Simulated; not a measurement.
# The self-interstitial F_i (4-fold void) in BaSnF6 (R-3) at charge −1, part 2 of 2

Wanted: the geometry of F_i (4-fold void) at charge −1 in BaSnF6 (R-3), and the states that it brings. We take a cell of 64 host atoms with 1 F put in.

Plane-wave PAW DFT, PBEsol; relaxation and single points of a defect supercell at fixed charge in a uniform background.

So far: Starting point; Relaxing the atoms, PBEsol.

### 3. Single point

Level of this step: plane-wave PAW DFT, PBEsol; single point of a charged defect supercell on the structure relaxed with PBEsol.

Defect states can disperse in a cell of this size, so the energy is taken again at a 2×2×2 shifted mesh, on the relaxed structure. This run also reports how far each state near the gap is spread.

The sampling is now a 2×2×2 shifted mesh.

qm1.point/input.yaml reads:

```yaml
crystal:
  checkpoint: "../qm1.relax.run"
  host: checkpoint
total_charge: -1
basis:
  ecutwfc: 420
  xc_grid: 2
hamiltonian:
  xc: pbesol
kpoints:
  mp_grid: { grid: [2, 2, 2], shift: [0.5, 0.5, 0.5] }
scf:
  occupations: { method: fermi_dirac, width: 0.01 }
  max_iter: 100
output:
  forces: true
  eigenvalues: true
  charged_corrections:
    epsilon: [2.44, 2.44, 2.55]
    static_epsilon: [10.54, 10.54, 10.08]
    defect_position: [0.11578, 0.167432, 0.470505]
  eigenstates: { localisation: true }
  populations: true
  band_densities: [{ bands: [v1, v1] }, { bands: [c1, c1] }]
  write_density: true
  write_potential: true
  volumetric_format: npy
checkpoint:
  read: "../qm1.relax.run"
  write: "../qm1.point.run"
  compress: false
  write_wavefunctions: false
  write_every: 100000
```

On the command line:

```console
$ dft run input.yaml --threads 4 --pin off --max-ram 7536MiB --backend cpu --events-out ev --progress --plain --runs-dir out
```

Numbers of over 12 decimals in the logs are rounded to 6 here.

Output:

```text
[...]
crystal.checkpoint: the structure is that of <dir>, a `relax` run, at its step 13: its result, under pbesol at a charge of -1 e; 65 atoms read, 0 with a starting moment; crystal.structure_sha256 for this input is
[...]
Crystal: 65 atoms, lattice volume = 935.830 Å³
Basis set: ecut = 420 eV, 18341 PW (Γ), exchange–correlation on 144×144×144 points (8 copies of the dense FFT grid, shifted against one another)
Bands: 333, of which v1, the nominal top of the filled ones, is band 268 counted from 1 (267 counted from 0)
Symmetry: 1 space group operations
[...]
k-points: 4 of 8 (time reversal used)
[...]
SCF iter   4: F=-133775.914587 eV  HF=-133775.914587 eV  |F-HF|=1.43e-9  |Δ(HF+E_count)|=   2.99e-8  Δρ=1.01e-6  dr2=9.07e-9  ethr=1.87e-11  ⟨swp⟩=9.0  Hψ=8226  notcnv=0
SCF 1 converged in 4 iterations: F = -133775.914587 eV  dr2 = 9.07e-9
[...]
SCF converged after 4 iterations
Free energy (F): -133775.914587 eV
[...]
Internal energy: -133775.914587 eV  (E = F + TS)
E sigma→0 (E₀):  -133775.914587 eV
Fermi energy:    6.818813 eV
[...]
--- Forces (eV/Å), atoms counted from 1 ---
  atom   1  Ba     0.00381273     0.00249541     0.00233551
  atom   2  Sn     0.00980354     0.00248503    -0.01092866
  atom   3  F     -0.00306242     0.00116252     0.00443185
  [... 2 atoms left out ...]
  atom   6  F      0.00147695     0.00145077     0.00083095
  [... 2 atoms left out ...]
  atom   9  Ba     0.00051237    -0.00441190     0.00194761
  atom  10  Sn     0.00099176    -0.00207094    -0.00463410
  [... 1 atom left out ...]
  atom  12  F     -0.00153494     0.00061986     0.00108830
  [... 3 atoms left out ...]
  atom  16  F     -0.00241711     0.00292492     0.00170428
  [... 5 atoms left out ...]
  atom  22  F     -0.00233710    -0.00302902    -0.00074006
  [... 14 atoms left out ...]
  atom  37  F      0.00111986    -0.00260343     0.00036348
  [... 27 atoms left out ...]
  atom  65  F     -0.00051065     0.00658487     0.00115591
  max |Σ_I F_I| component: 1.78e-5 eV/Å
[...]
F Makov-Payne    = n/a  (the rows are of the electrons' constant alone; dft place-levels tells what screens the charge)
[...]
--- Band table (eV) ---
[...]
[... further k-points left out ...]
--- Löwdin populations: 65 sites ---
  site symbol       q [e]
     0     Ba      8.1775
     1     Sn     12.0899
     2      F      7.5970
  [... 2 atoms left out ...]
     5      F      7.6155
  [... 2 atoms left out ...]
     8     Ba      8.1769
     9     Sn     12.0624
  [... 1 atom left out ...]
    11      F      7.5609
  [... 3 atoms left out ...]
    15      F      7.5651
  [... 5 atoms left out ...]
    21      F      7.5658
  [... 14 atoms left out ...]
    36      F      7.5587
  [... 27 atoms left out ...]
    64      F      7.5893
  spilling = 0.005578 (of n_electrons = 536.000000)
--- Band densities, each state counted as filled ---
  window                                       electrons  max residual (eV)  cut levels
  bands: [v1, v1]                               2.000000             1.1e-9           0
  bands: [c1, c1]                               2.000000             2.4e-4           0
```

It took 2 min on 4 threads of Arm Neoverse V1, shared host; peak memory 5.1 GiB; 7.9 min of CPU time.

Under PBEsol at a 2×2×2 shifted mesh the largest force component on this structure is 0.01 eV/Å.

From eigenstates.tsv, first k-point; energies on the run's zero. The participation number counts the atoms that a state is spread over, of 65; bands count from 0.

```csv
spin,band,energy (eV),occupation,participation,largest share on,share
both,262,3.598,2.00,6.5,F4,0.32
both,263,3.638,2.00,5.8,F3,0.37
both,264,3.876,2.00,6.1,F65,0.23
both,265,4.022,2.00,5.1,F65,0.34
both,266,4.100,2.00,5.2,F65,0.31
both,267,4.634,2.00,4.1,F65,0.35
both,268,9.141,0.00,45.5,Sn50,0.05
both,269,9.498,0.00,22.0,Sn42,0.12
both,270,9.532,0.00,21.9,Sn26,0.11
both,271,9.594,0.00,20.9,Sn58,0.16
both,272,9.674,0.00,30.9,Sn18,0.10
```

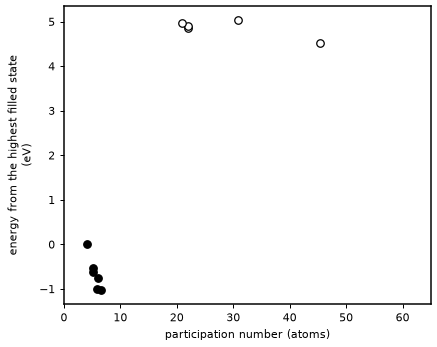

States next to the filling edge at the first k-point: energy against spread. Filled marks are occupied, open marks empty.

Under PBEsol at the first k-point of a 2×2×2 shifted mesh, the highest filled state is spread over 4 of 65 atoms, and the lowest empty one, 4.51 eV above it, is spread over 45 of 65 atoms.

Löwdin populations of the atoms near the centre, and their excess over far atoms of the same element, which can also hold differences between inequivalent host sites (the log counts sites from 0):

```csv
atom,distance from the centre (Å),electrons,excess
F65,0.75,7.589,0.021
F16,2.00,7.565,-0.003
Ba9,2.02,8.177,-0.003
F37,2.29,7.559,-0.009
F12,2.33,7.561,-0.007
F6,2.62,7.615,0.047
Sn2,2.70,12.090,0.027
Sn10,2.94,12.062,-0.001
```

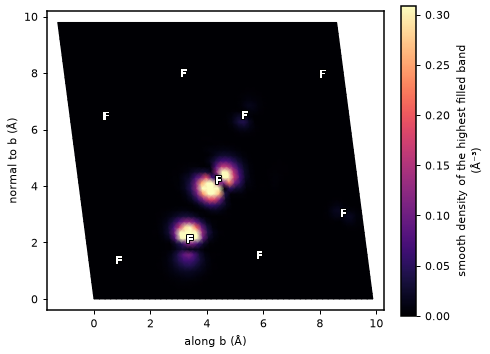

Smooth density of the highest filled band in the bc plane at fractional x = 0.116, through the centre, with atoms of F within 0.45 Å of it.

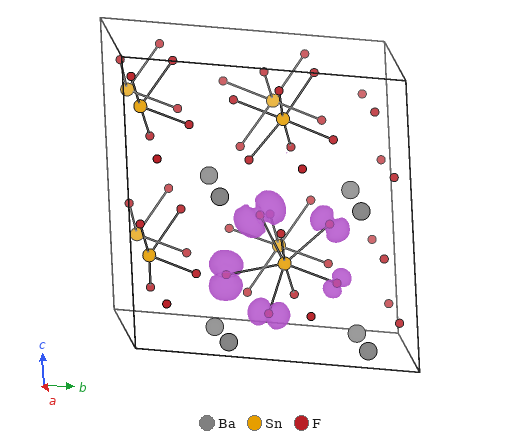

Surface of smooth density of the highest filled band = 0.086 Å⁻³, which holds about 70 % of the integral of its size. Bonds to atoms that aren't drawn are left out.

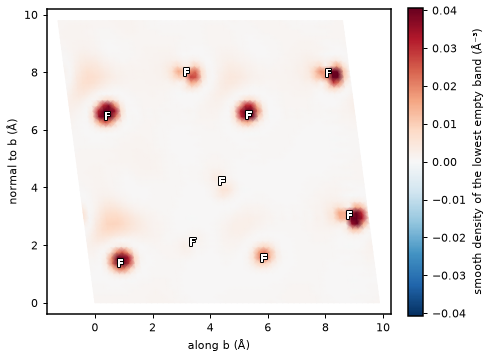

Smooth density of the lowest empty band in the bc plane at fractional x = 0.116, through the centre, with atoms of F within 0.45 Å of it.

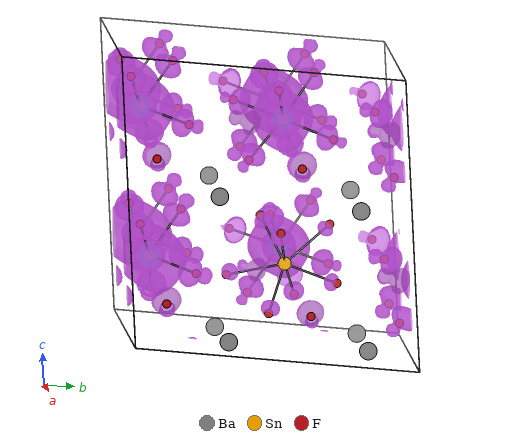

Surfaces of smooth density of the lowest empty band = ±0.0095 Å⁻³, which hold about 50 % of the integral of its size. The two colours are the two signs. Bonds to atoms that aren't drawn are left out.

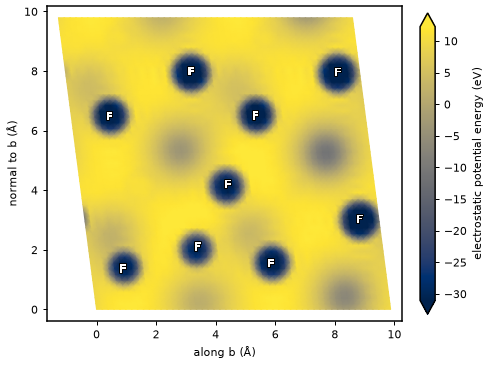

Electrostatic potential energy in the bc plane at fractional x = 0.116, through the centre, with atoms of F within 0.45 Å of it. With pseudopotentials it is smooth inside the atoms' cores, unlike the true potential.

From the caveats of place-levels on the PBEsol run of this state at a 2×2×2 shifted mesh, each cut to its opening words:

- charge −1: it parts from the run at its places by a charge that spreads by about 2 Å along one vector (1.7 Å or more is wide), by its potential at epsilon [2.44, 2.44, [...]
- charge −1: its alignment with the host at atomic sites is doubtful: a part of the defect, F at [0.1554, 0.0321, 0.1916], stands 3.00 Å off the defect's place or the [...]
- charge −1: its displacements don't fall off away from the defect: farther atoms stand 0.079 Å off the host's places

### 4. What came out

| Quantity | Value |
| --- | --- |
| charge | −1 |
| total moment | none, the run has no spin polarisation |
| energy gained in the first finished relaxation of this state as set up | 5.22 eV, from the start as set up |
| largest displacement from the places given at the start | 1.07 Å |
| neighbours of F65 | Sn 2.01, F 2.35, F 2.39, Ba 2.46, F 2.51, F 2.51 Å |
| highest filled state at the first k-point | spread over 4 of 65 atoms |
| lowest empty state at the first k-point | 4.51 eV above it, spread over 45 of 65 atoms |

What this shows: At charge −1 the cell relaxes by 5.22 eV from its start (a figure that depends in part on that start) in its first finished relaxation; after the last one (PBEsol) atoms stand up to 1.07 Å from the places given at the start; at the first k-point the highest filled state is spread over 4 of 65 atoms and the lowest empty one lies 4.51 eV above it. place-levels (PBEsol) holds charge −1 at 0 μB, and puts (0/−1) at 1.21 eV above the valence top, with a gap of 5.25 eV. The energy fell by 5.217 eV from the randomly displaced start; against the sites as typed, F3 ends farthest off, by 1.07 Å, once the mean shift is taken out. F65 ends 0.75 Å from where it was put, so the defect's name tells the start alone. Against a neutral run at the same places, place-levels reads the difference in charge as wide (1.99 Å where it is widest against the cell, wide from 1.68 Å); the carrier so read can be that of either run. Keep in mind: PBEsol makes the gap too small and tends to spread out bound carriers; spin–orbit coupling, which can matter with heavy atoms, is left out.

[Logs are printed without paths, hosts, clocks, repeated set-up lines and the standing remarks that a program may print on its own settings, such as how far it seeks lower states.]

[Hosts, paths, dates, database ids (printed as entryN), source tags and the programs' standing remarks are cut or masked in the printed files.]

[A defect's name tells the site on which it was built; relaxed atoms can leave that site.]

[For some hosts the program warned that the k-mesh of the response run may be too coarse for force constants and the static dielectric constant; such warnings are not shown here.]
